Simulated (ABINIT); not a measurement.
## Zero-point renormalisation of the gap of CsH by perturbation theory

How far do phonons shift the band edges of CsH, and how fast does the sum over wavevectors converge?

Calculated with ABINIT 10.8.3; DFT LDA, scalar-relativistic, plane waves, PseudoDojo norm-conserving pseudopotentials.

## (1) Set-up

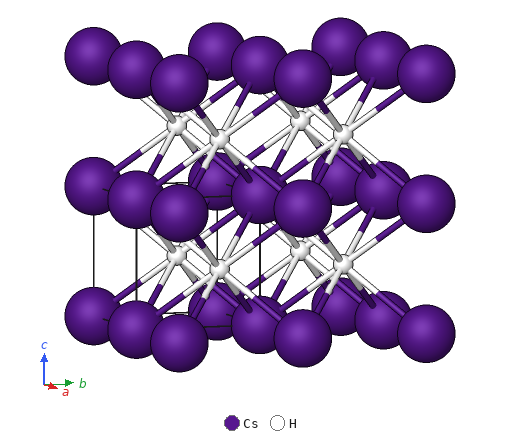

The cell as given, slightly off an axis (caesium purple, hydrogen white). 2×2×2 cells are drawn. Some periodic images of atoms are drawn too.

As a file:

```cif
data_structure
_symmetry_space_group_name_H-M 'P 1'
_symmetry_Int_Tables_number 1
_cell_length_a 3.8184
_cell_length_b 3.8184
_cell_length_c 3.8184
_cell_angle_alpha 90.000
_cell_angle_beta 90.000
_cell_angle_gamma 90.000
_cell_volume 55.67
loop_
_atom_site_label
_atom_site_type_symbol
_atom_site_fract_x
_atom_site_fract_y
_atom_site_fract_z
_atom_site_occupancy
Cs1 Cs 0.00000 0.00000 0.00000 1
H2 H 0.50000 0.50000 0.50000 1
```

## (2) Relaxation

Band edges move by tens of meV for each per cent of volume, so cell and ions are relaxed before anything is read from the bands.

relax.abi reads:

```
# relaxation
ionmov 2
optcell 2
ecutsm 0.5
dilatmx 1.08
ntime 40
tolmxf 2.0d-06
tolvrs 1.0d-14
prtwf 0
prtden 0
chksymtnons 0

# basis, mesh and filling
ecut 37.0
ngkpt 6 6 6
nshiftk 1
shiftk 0.0 0.0 0.0
istwfk *1
occopt 1
nband 5
nstep 100
diemac 9.0
prtebands 0
prtgsr 0

# cell and atoms
acell 7.215746372 7.215746372 7.215746372
rprim 
    1.0 0.0 0.0
    0.0 1.0 0.0
    0.0 0.0 1.0
ntypat 2
znucl 55 1
natom 2
typat 1 2
xred 
    0.0 0.0 0.0
    0.5 0.5 0.5
pp_dirpath "./pseudo"
pseudos "Cs.upf, H.upf"
```

The run is started by

```
OMP_NUM_THREADS=1 mpirun -n 8 abinit relax.abi > relax.log
```

Numbers of over 12 decimals in the logs are rounded to 6 here.

The program printed:

```text
- input  file    -> relax.abi
- output file    -> relax.abo
- root for input  files -> relaxi
- root for output files -> relaxo

 Symmetries : space group Pm -3 m (#221); Bravais cP (primitive cubic)
================================================================================
 Values of the parameters that define the memory need of the present run
     intxc =       0    ionmov =       2      iscf =       7    lmnmax =       8
[...]
0.02778    0.00463
           xangst      0.0000000000E+00  0.0000000000E+00  0.0000000000E+00
[...]
xcart      0.0000000000E+00  0.0000000000E+00  0.0000000000E+00
                       3.4361071874E+00  3.4361071874E+00  3.4361071874E+00
             xred      0.0000000000E+00  0.0000000000E+00  0.0000000000E+00
                       5.0000000000E-01  5.0000000000E-01  5.0000000000E-01
            znucl       55.00000    1.00000

================================================================================
[key lines of the parts left out:]
pressure_GPa:   1.5809E-04
Total energy (etotal) [Ha]= -2.40294927593884E+01
```

It took 24 s on 8 MPI ranks of Arm Neoverse V1, shared host; peak memory 0.09 GiB; 3.1 min of CPU time.

Relaxation path:

```tsv
step	energy less that of the first step (eV)	largest force (eV/Å)	volume (Å³)
1	0.0000	0.0000	55.67
2	-0.0040	0.0000	55.34
3	-0.0484	0.0000	46.21
4	-0.0529	0.0000	48.54
5	-0.0531	0.0000	48.12
6	-0.0531	0.0000	48.09
```

```tsv
conventional cell, symmetrised	before	after	change
a (Å)	3.818	3.637	-4.8 %
b (Å)	3.818	3.637	-4.8 %
c (Å)	3.818	3.637	-4.8 %
volume (Å³/atom)	27.84	24.05	-13.6 %
```

The relaxed structure:

```cif
data_structure
_symmetry_space_group_name_H-M 'P 1'
_symmetry_Int_Tables_number 1
_cell_length_a 3.6366
_cell_length_b 3.6366
_cell_length_c 3.6366
_cell_angle_alpha 90.000
_cell_angle_beta 90.000
_cell_angle_gamma 90.000
_cell_volume 48.09
loop_
_atom_site_label
_atom_site_type_symbol
_atom_site_fract_x
_atom_site_fract_y
_atom_site_fract_z
_atom_site_occupancy
Cs1 Cs 0.00000 0.00000 0.00000 1
H2 H 0.50000 0.50000 0.50000 1
```

This step gave:

| Quantity | Value |
| --- | --- |
| free energy | -653.8758 eV |
| volume per atom | 24.05 Å³ |
| pressure | 1.58e-4 GPa |

The cell shrank by 13.6 % in volume.

## (3) Ground state

The ground state, with its potential written out for the Sternheimer part of the self-energy.

gs.abi reads:

```
# ground state
tolvrs 1.0d-16
prtden 1
prtwf 1

# basis, mesh and filling
ecut 37.0
ngkpt 8 8 8
nshiftk 1
shiftk 0.0 0.0 0.0
istwfk *1
occopt 1
nband 5
nstep 100
diemac 9.0
prtebands 0
prtgsr 0

# cell and atoms
acell 6.872214375 6.872214375 6.872214375
rprim 
    1.0 0.0 0.0
    0.0 1.0 0.0
    0.0 0.0 1.0
ntypat 2
znucl 55 1
natom 2
typat 1 2
xred 
    0.0 0.0 0.0
    0.5 0.5 0.5
pp_dirpath "./pseudo"
pseudos "Cs.upf, H.upf"

prtpot 1
```

The run is started by

```
OMP_NUM_THREADS=1 mpirun -n 8 abinit gs.abi > gs.log
```

The program printed:

```text
- input  file    -> gs.abi
- output file    -> gs.abo
- root for input  files -> gsi
- root for output files -> gso

 Symmetries : space group Pm -3 m (#221); Bravais cP (primitive cubic)
================================================================================
 Values of the parameters that define the memory need of the present run
     intxc =       0    ionmov =       0      iscf =       7    lmnmax =       8
     lnmax =       8     mgfft =      40  mpssoang =       4    mqgrid =    3001
[...]
0.01172    0.01563    0.02344    0.01172    0.00195
           xangst      0.0000000000E+00  0.0000000000E+00  0.0000000000E+00
[...]
xcart      0.0000000000E+00  0.0000000000E+00  0.0000000000E+00
                       3.4361071875E+00  3.4361071875E+00  3.4361071875E+00
             xred      0.0000000000E+00  0.0000000000E+00  0.0000000000E+00
                       5.0000000000E-01  5.0000000000E-01  5.0000000000E-01
            znucl       55.00000    1.00000

================================================================================
[key lines of the parts left out:]
pressure_GPa:  -6.9138E-03
```

Elapsed: 6.6 s, on 8 MPI ranks; peak memory 0.08 GiB.

Numbers from this step:

```yaml
free_energy: -653.8760 eV
pressure: -0.006914 GPa
```

The run ends at a pressure of -0.01 GPa.

## (4) Phonons and first-order potentials

Phonons and first-order potentials on the 4×4×4 mesh, with the field response for the long-range dipole terms.

dfpt.abi reads:

```
ndtset 11

# common to the responses
getwfk_filepath "gso_WFK"
nqpt 1
kptopt 3
rfphon 1
rfatpol 1 2
rfdir 1 1 1
tolvrs 1.0d-08
prtpot 1
prtwf 0
prepgkk 0

# d/dk
qpt1 0.0 0.0 0.0
kptopt1 2
rfphon1 0
rfelfd1 2
iscf1 -3
tolvrs1 0.0
tolwfr1 1.0d-18
prtwf1 1
prtpot1 0

# zone centre: displacements and field
qpt2 0.0 0.0 0.0
kptopt2 2
rfelfd2 3
getddk2 1

# the other wavevectors
qpt3 0.25 0.0 0.0
qpt4 0.5 0.0 0.0
qpt5 0.25 0.25 0.0
qpt6 0.5 0.25 0.0
qpt7 0.5 0.5 0.0
qpt8 0.25 0.25 0.25
qpt9 0.5 0.25 0.25
qpt10 0.5 0.5 0.25
qpt11 0.5 0.5 0.5
getwfq_filepath3 "gso_WFK"
getwfq_filepath4 "gso_WFK"
getwfq_filepath5 "gso_WFK"
getwfq_filepath6 "gso_WFK"
getwfq_filepath7 "gso_WFK"
getwfq_filepath8 "gso_WFK"
getwfq_filepath9 "gso_WFK"
getwfq_filepath10 "gso_WFK"
getwfq_filepath11 "gso_WFK"

# basis, mesh and filling
ecut 37.0
ngkpt 8 8 8
nshiftk 1
shiftk 0.0 0.0 0.0
istwfk *1
occopt 1
nband 5
nstep 100
diemac 9.0
prtebands 0
prtgsr 0

# cell and atoms
acell 6.872214375 6.872214375 6.872214375
rprim 
    1.0 0.0 0.0
    0.0 1.0 0.0
    0.0 0.0 1.0
ntypat 2
znucl 55 1
natom 2
typat 1 2
xred 
    0.0 0.0 0.0
    0.5 0.5 0.5
pp_dirpath "./pseudo"
pseudos "Cs.upf, H.upf"
```

The run is started by

```
OMP_NUM_THREADS=1 mpirun -n 8 abinit dfpt.abi > dfpt.log
```

The program printed:

```text
- input  file    -> dfpt.abi
- output file    -> dfpt.abo
- root for input  files -> dfpti
- root for output files -> dfpto

 DATASET    1 : space group Pm -3 m (#221); Bravais cP (primitive cubic)
================================================================================
 Values of the parameters that define the memory need for DATASET  1 (RF).
     intxc =       0      iscf =      -3    lmnmax =       8     lnmax =       8
     mgfft =      40  mpssoang =       4    mqgrid =    3001     natom =       2
[...]
[...]
                       outvars : Printing only first  50 k-points.
           xangst      0.0000000000E+00  0.0000000000E+00  0.0000000000E+00
[...]
xcart      0.0000000000E+00  0.0000000000E+00  0.0000000000E+00
                       3.4361071875E+00  3.4361071875E+00  3.4361071875E+00
             xred      0.0000000000E+00  0.0000000000E+00  0.0000000000E+00
                       5.0000000000E-01  5.0000000000E-01  5.0000000000E-01
            znucl       55.00000    1.00000

================================================================================
```

Elapsed: 15 min, on 8 MPI ranks; peak memory 0.14 GiB.

ε∞:

```
4.21 0.00 0.00
0.00 4.21 0.00
0.00 0.00 4.21
```

The ε∞ is isotropic, 4.21.

## (5) Bands for the sum, k-mesh 4×4×4

The sum over wavevectors needs wavefunctions at k + q, with a few empty bands.

nscf4_15.abi reads:

```
# bands on the mesh of the sum
iscf -2
getden_filepath "gso_DEN"
tolwfr 1.0d-16
nbdbuf 4
prtwf 1

# basis, mesh and filling
ecut 37.0
ngkpt 4 4 4
nshiftk 1
shiftk 0.0 0.0 0.0
istwfk *1
occopt 1
nband 19
nstep 100
diemac 9.0
prtebands 0
prtgsr 0

# cell and atoms
acell 6.872214375 6.872214375 6.872214375
rprim 
    1.0 0.0 0.0
    0.0 1.0 0.0
    0.0 0.0 1.0
ntypat 2
znucl 55 1
natom 2
typat 1 2
xred 
    0.0 0.0 0.0
    0.5 0.5 0.5
pp_dirpath "./pseudo"
pseudos "Cs.upf, H.upf"
```

The run is started by

```
OMP_NUM_THREADS=1 mpirun -n 8 abinit nscf4_15.abi > nscf4_15.log
```

The program printed:

```text
- input  file    -> nscf4_15.abi
- output file    -> nscf4_15.abo
- root for input  files -> nscf4_15i
- root for output files -> nscf4_15o

 Symmetries : space group Pm -3 m (#221); Bravais cP (primitive cubic)
================================================================================
 Values of the parameters that define the memory need of the present run
     intxc =       0    ionmov =       0      iscf =      -2    lmnmax =       8
     lnmax =       8     mgfft =      40  mpssoang =       4    mqgrid =    3001
[...]
typat      1  2
              wtk        0.01563    0.09375    0.04688    0.18750    0.18750    0.04688
                         0.12500    0.18750    0.09375    0.01563
           xangst      0.0000000000E+00  0.0000000000E+00  0.0000000000E+00
[...]
xcart      0.0000000000E+00  0.0000000000E+00  0.0000000000E+00
                       3.4361071875E+00  3.4361071875E+00  3.4361071875E+00
             xred      0.0000000000E+00  0.0000000000E+00  0.0000000000E+00
                       5.0000000000E-01  5.0000000000E-01  5.0000000000E-01
            znucl       55.00000    1.00000

================================================================================
```

It took 9.3 s on 8 MPI ranks; peak memory 0.07 GiB; 74 s of CPU time.

Numbers from this step:

* gap on the mesh of this run: 2.421 eV

## (6) The electron–phonon self-energy, k-mesh 4×4×4, fine mesh 4×4×4

The Fan–Migdal and Debye–Waller terms at the band edges. High empty bands enter by the Sternheimer equation, and the divergence of polar coupling at the zone centre is integrated analytically.

eph_q4.abi reads:

```
# electron-phonon self-energy
optdriver 7
eph_task 4
getddb_filepath "merged_DDB"
getdvdb_filepath "merged_DVDB"
getwfk_filepath "nscf4_15o_WFK"
getpot_filepath "gso_POT"
ddb_ngqpt 4 4 4
eph_ngqpt_fine 4 4 4
eph_stern 1
eph_intmeth 1
zcut 0.01 eV
tmesh 0.0 100.0 9
gw_qprange 0
symsigma 1
eph_frohl_ntheta 12
nfreqsp 241
freqspmax 2.4 eV
prtphdos 0
mixprec 1
boxcutmin 1.1
tolwfr 1.0d-14

# basis, mesh and filling
ecut 37.0
ngkpt 4 4 4
nshiftk 1
shiftk 0.0 0.0 0.0
istwfk *1
occopt 1
nband 15
nstep 100
diemac 9.0
prtebands 0
prtgsr 0

# cell and atoms
acell 6.872214375 6.872214375 6.872214375
rprim 
    1.0 0.0 0.0
    0.0 1.0 0.0
    0.0 0.0 1.0
ntypat 2
znucl 55 1
natom 2
typat 1 2
xred 
    0.0 0.0 0.0
    0.5 0.5 0.5
pp_dirpath "./pseudo"
pseudos "Cs.upf, H.upf"
```

mrgddb.in reads:

```
merged_DDB
merged
10
dfpto_DS2_DDB
dfpto_DS3_DDB
dfpto_DS4_DDB
dfpto_DS5_DDB
dfpto_DS6_DDB
dfpto_DS7_DDB
dfpto_DS8_DDB
dfpto_DS9_DDB
dfpto_DS10_DDB
dfpto_DS11_DDB
```

mrgdv.in reads:

```
merged_DVDB
merged
36
dfpto_DS2_POT1
dfpto_DS2_POT4
dfpto_DS3_POT1
dfpto_DS3_POT2
dfpto_DS3_POT4
dfpto_DS3_POT5
dfpto_DS4_POT1
dfpto_DS4_POT2
dfpto_DS4_POT4
dfpto_DS4_POT5
dfpto_DS5_POT1
dfpto_DS5_POT3
dfpto_DS5_POT4
dfpto_DS5_POT6
dfpto_DS6_POT1
dfpto_DS6_POT2
dfpto_DS6_POT3
dfpto_DS6_POT4
dfpto_DS6_POT5
dfpto_DS6_POT6
dfpto_DS7_POT1
dfpto_DS7_POT3
dfpto_DS7_POT4
dfpto_DS7_POT6
dfpto_DS8_POT1
dfpto_DS8_POT4
dfpto_DS9_POT1
dfpto_DS9_POT2
dfpto_DS9_POT4
dfpto_DS9_POT5
dfpto_DS10_POT1
dfpto_DS10_POT3
dfpto_DS10_POT4
dfpto_DS10_POT6
dfpto_DS11_POT1
dfpto_DS11_POT4
```

The run is started by

```
OMP_NUM_THREADS=1 mpirun -n 8 abinit eph_q4.abi > eph_q4.log
```

The program printed:

```text
- input  file    -> eph_q4.abi
- output file    -> eph_q4.abo
- root for input  files -> eph_q4i
- root for output files -> eph_q4o

 Symmetries : space group Pm -3 m (#221); Bravais cP (primitive cubic)
================================================================================
 Values of the parameters that define the memory need of the present run
     intxc =       0    ionmov =       0      iscf =       7    lmnmax =       8
     lnmax =       8     mgfft =      24  mpssoang =       4    mqgrid =    3001
[...]
tolwfr      1.00000000E-14
            tmesh      0.00000000E+00  1.00000000E+02  9.00000000E+00
            typat      1  2
           xangst      0.0000000000E+00  0.0000000000E+00  0.0000000000E+00
[...]
xcart      0.0000000000E+00  0.0000000000E+00  0.0000000000E+00
                       3.4361071875E+00  3.4361071875E+00  3.4361071875E+00
             xred      0.0000000000E+00  0.0000000000E+00  0.0000000000E+00
                       5.0000000000E-01  5.0000000000E-01  5.0000000000E-01
             zcut      3.67493222E-04 Hartree
            znucl       55.00000    1.00000

================================================================================
```

Elapsed: 3.7 s, on 8 MPI ranks; peak memory 0.09 GiB; 28 s of CPU time.

Bands 1 to 5 are filled. Self energy, by row:

```tsv
T (K)	k1	k2	k3	band	E_KS (eV)	E_QP (eV)	E_QP - E_KS (eV)	Re Sigma(E_KS) (eV)	Im Sigma(E_KS) (eV)	Z	Fan-Migdal (eV)	Debye-Waller (eV)
0	0.5	0.5	0.5	5	3.532	3.746	0.214	0.234	-0.001	0.913	-2.542	2.776
0	0.5	0.5	0.5	6	5.953	5.742	-0.21	-0.222	-0.001	0.948	-0.169	-0.053
0	0.5	0.5	0.5	7	5.953	5.742	-0.21	-0.222	-0.001	0.948	-0.169	-0.053
0	0.5	0.5	0.5	8	5.953	5.742	-0.21	-0.222	-0.001	0.948	-0.169	-0.053
300	0.5	0.5	0.5	5	3.532	3.684	0.152	0.175	-0.001	0.868	-3.517	3.692
300	0.5	0.5	0.5	6	5.953	5.767	-0.186	-0.21	-0.001	0.882	-0.127	-0.083
300	0.5	0.5	0.5	7	5.953	5.767	-0.186	-0.21	-0.001	0.882	-0.127	-0.083
300	0.5	0.5	0.5	8	5.953	5.767	-0.186	-0.21	-0.001	0.882	-0.127	-0.083
600	0.5	0.5	0.5	5	3.532	3.633	0.101	0.127	-0.002	0.796	-5.756	5.883
600	0.5	0.5	0.5	6	5.953	5.784	-0.169	-0.21	-0.002	0.805	-0.071	-0.138
600	0.5	0.5	0.5	7	5.953	5.784	-0.169	-0.21	-0.002	0.805	-0.071	-0.138
600	0.5	0.5	0.5	8	5.953	5.784	-0.169	-0.21	-0.002	0.805	-0.071	-0.138
```

Non-adiabatic Allen-Heine-Cardona theory, fixed cell. Shift of the fundamental gap, on the mass shell against temperature:

```tsv
temperature (K)	shift of the fundamental gap, on the mass shell (meV)
0	-456
100	-433
200	-407
300	-385
400	-367
500	-351
600	-337
700	-323
800	-310
```

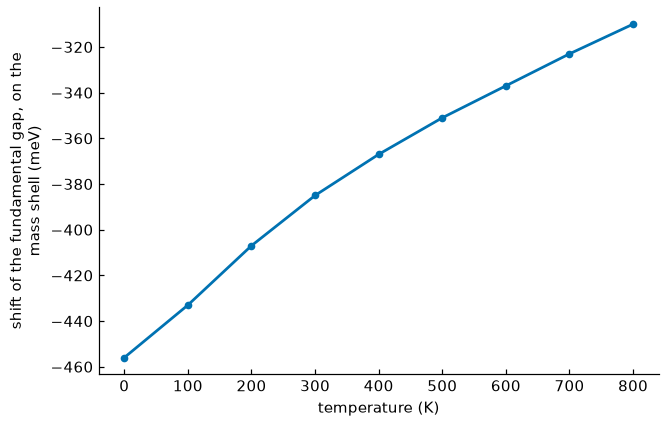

Shift of the fundamental gap, on the mass shell, plotted against temperature.

## (7) Self-energy, k-mesh 8×8×8, fine mesh 8×8×8

A denser mesh for the sum, with the potentials interpolated from the coarse one.

eph_q8.abi, as its differences from eph_q4.abi of step 6:

```diff
@@ -5,6 +5,6 @@
 getdvdb_filepath "merged_DVDB"
-getwfk_filepath "nscf4_15o_WFK"
+getwfk_filepath "nscf8_15o_WFK"
 getpot_filepath "gso_POT"
 ddb_ngqpt 4 4 4
-eph_ngqpt_fine 4 4 4
+eph_ngqpt_fine 8 8 8
 eph_stern 1
@@ -25,3 +25,3 @@
 ecut 37.0
-ngkpt 4 4 4
+ngkpt 8 8 8
 nshiftk 1
```

The run is started by

```
OMP_NUM_THREADS=1 mpirun -n 8 abinit eph_q8.abi > eph_q8.log
```

The program printed:

```text
- input  file    -> eph_q8.abi
- output file    -> eph_q8.abo
- root for input  files -> eph_q8i
- root for output files -> eph_q8o

 Symmetries : space group Pm -3 m (#221); Bravais cP (primitive cubic)
================================================================================
 Values of the parameters that define the memory need of the present run
     intxc =       0    ionmov =       0      iscf =       7    lmnmax =       8
     lnmax =       8     mgfft =      24  mpssoang =       4    mqgrid =    3001
[...]
tolwfr      1.00000000E-14
            tmesh      0.00000000E+00  1.00000000E+02  9.00000000E+00
            typat      1  2
           xangst      0.0000000000E+00  0.0000000000E+00  0.0000000000E+00
[...]
xcart      0.0000000000E+00  0.0000000000E+00  0.0000000000E+00
                       3.4361071875E+00  3.4361071875E+00  3.4361071875E+00
             xred      0.0000000000E+00  0.0000000000E+00  0.0000000000E+00
                       5.0000000000E-01  5.0000000000E-01  5.0000000000E-01
             zcut      3.67493222E-04 Hartree
            znucl       55.00000    1.00000

================================================================================
```

It took 7.1 s on 8 MPI ranks; peak memory 0.12 GiB; 56 s of CPU time.

Bands 1 to 5 are filled. Self energy, by row:

```tsv
T (K)	k1	k2	k3	band	E_KS (eV)	E_QP (eV)	E_QP - E_KS (eV)	Re Sigma(E_KS) (eV)	Im Sigma(E_KS) (eV)	Z	Fan-Migdal (eV)	Debye-Waller (eV)
0	0.5	0.5	0.5	5	3.532	3.67	0.138	0.158	-0.001	0.872	-2.617	2.775
0	0.5	0.5	0.5	6	5.953	5.816	-0.137	-0.151	-0.001	0.908	-0.097	-0.053
0	0.5	0.5	0.5	7	5.953	5.816	-0.137	-0.151	-0.001	0.908	-0.097	-0.053
0	0.5	0.5	0.5	8	5.953	5.816	-0.137	-0.151	-0.001	0.908	-0.097	-0.053
300	0.5	0.5	0.5	5	3.532	3.624	0.092	0.112	-0.002	0.818	-3.684	3.796
300	0.5	0.5	0.5	6	5.953	5.823	-0.13	-0.157	-0.002	0.827	-0.073	-0.085
300	0.5	0.5	0.5	7	5.953	5.823	-0.13	-0.157	-0.002	0.827	-0.073	-0.085
300	0.5	0.5	0.5	8	5.953	5.823	-0.13	-0.157	-0.002	0.827	-0.073	-0.085
600	0.5	0.5	0.5	5	3.532	3.593	0.062	0.085	-0.004	0.728	-6.007	6.092
600	0.5	0.5	0.5	6	5.953	5.818	-0.135	-0.185	-0.004	0.728	-0.044	-0.141
600	0.5	0.5	0.5	7	5.953	5.818	-0.135	-0.185	-0.004	0.728	-0.044	-0.141
600	0.5	0.5	0.5	8	5.953	5.818	-0.135	-0.185	-0.004	0.728	-0.044	-0.141
```

Non-adiabatic Allen-Heine-Cardona theory, fixed cell. The shift of the fundamental gap, on the mass shell by temperature:

```tsv
temperature (K)	shift of the fundamental gap, on the mass shell (meV)
0	-309
100	-295
200	-278
300	-269
400	-266
500	-267
600	-270
700	-275
800	-280
```

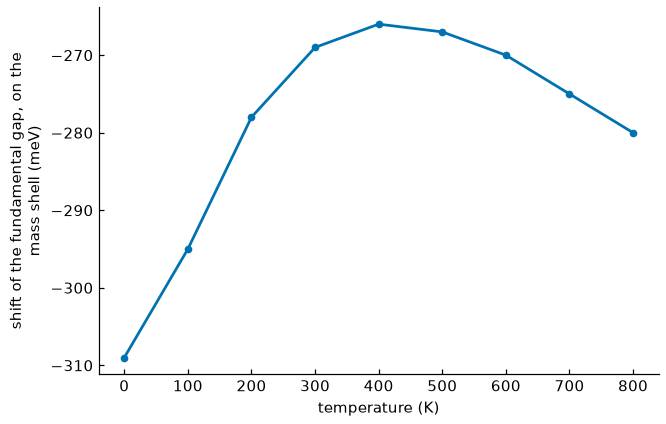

Shift of the fundamental gap, on the mass shell, plotted against temperature.

On the mass shell the zero-point shift moves by +147 meV from the mesh before.

(Part 1 of 3 ends here.)

[Launcher and loader lines and one remark on files are left out of these logs.]

[Logs are printed without paths, hosts, clocks, repeated set-up lines and the standing remarks that a program may print on its own settings, such as how far it seeks lower states.]

[Hosts, paths, dates, database ids (printed as entryN), source tags and the programs' standing remarks are cut or masked in the printed files.]
